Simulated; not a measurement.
# Electron–phonon coupling of Pd on finer and finer meshes

Palladium (Pd), cubic, space group Fm3̄m (No. 225), a = 3.945 Å. Computed with PBE. λ is the coupling constant of electrons and phonons, and the mesh of the coupling is the one on which the scattering of electrons was summed.

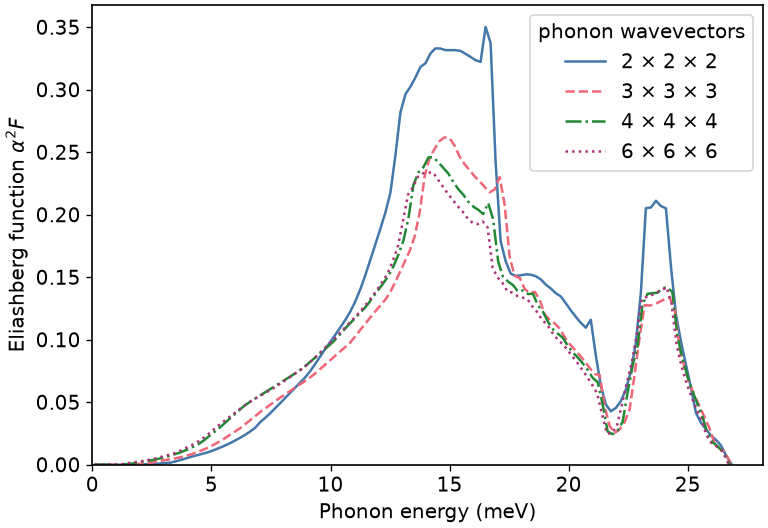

| phonon wavevectors | k-points | mesh of the coupling | λ | resistivity at 300 K (μΩ cm) |
| --- | --- | --- | --- | --- |
| 2 × 2 × 2 | 8 × 8 × 8 | 12 × 12 × 12 | 0.423 | 11.2 |
| 3 × 3 × 3 | 9 × 9 × 9 | 16 × 16 × 16 | 0.340 | 8.96 |
| 4 × 4 × 4 | 12 × 12 × 12 | 20 × 20 × 20 | 0.364 | 9.69 |
| 6 × 6 × 6 | 18 × 18 × 18 | 24 × 24 × 24 | 0.360 | 9.60 |

From the coarsest to the finest set of meshes λ goes from 0.423 to 0.360; the last step changes it by 1.0 %. The meshes of electrons and phonons grow together, so the change belongs to both. Halving the mesh of the coupling within the last run changes λ by 6 %, so it is settled no better than that. How far the last value still is from that of endlessly fine meshes can't be read off these runs.

What the underlying runs cost (DFPT phonons and electron-phonon coupling, PBE, Pd, 1 atom, cutoff 420 eV), all on 4 threads of Arm Neoverse V2, shared host:

| k-mesh | q-mesh | dense mesh | wall time |
| --- | --- | --- | --- |
| 8×8×8 | 2×2×2 | 12×12×12 | 19 s |
| 9×9×9 | 3×3×3 | 16×16×16 | 60 s |
| 12×12×12 | 4×4×4 | 20×20×20 | 2.8 min |
| 18×18×18 | 6×6×6 | 24×24×24 | 13 min |
